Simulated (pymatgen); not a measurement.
# K₂NaCrF₆: X-ray and neutron lines compared

K₂NaCrF₆, cubic, space group Fm3̄m (No. 225), with a = 8.275 Å. The two patterns below are simulations from the same structure, for Cu Kα₁ radiation (1.5406 Å) and neutrons of 1.594 Å (without magnetic scattering). The axis d doesn’t depend on the wavelength, so lines of the same planes stand at the same place.

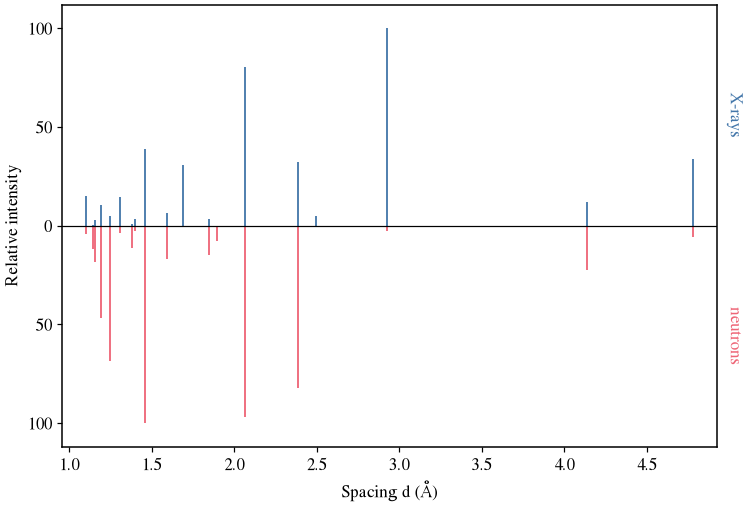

In the range that both cover, (220) (d = 2.926 Å) is the strongest line with X-rays and (440) (d = 1.463 Å) with neutrons. (622) goes from 5 % with X-rays to 69 % with neutrons. (220) goes from 100 % with X-rays to 3 % with neutrons. X-rays scatter from electrons, so Cr with 24 of them outweighs F with 9, and the atoms' scattering falls off towards small d. Neutrons scatter from nuclei, without such a fall-off, and with scattering lengths that have nothing to do with the number of electrons: 3.6 fm for Cr, 3.7 fm for K, 3.6 fm for Na and 5.7 fm for F. The X-ray pattern was computed with B factors of 0.4 to 0.5 Å², the neutron pattern with the atoms at rest. Both patterns are scaled to their strongest line in the range shown; lines under about 1 % are missing.

What the underlying runs cost (pymatgen, K2NaCrF6), all on 1 thread of Arm Neoverse V1, shared host:

| run | wall time |
| --- | --- |
| X-ray powder pattern | 1.8 s |
| neutron powder pattern | 1.9 s |
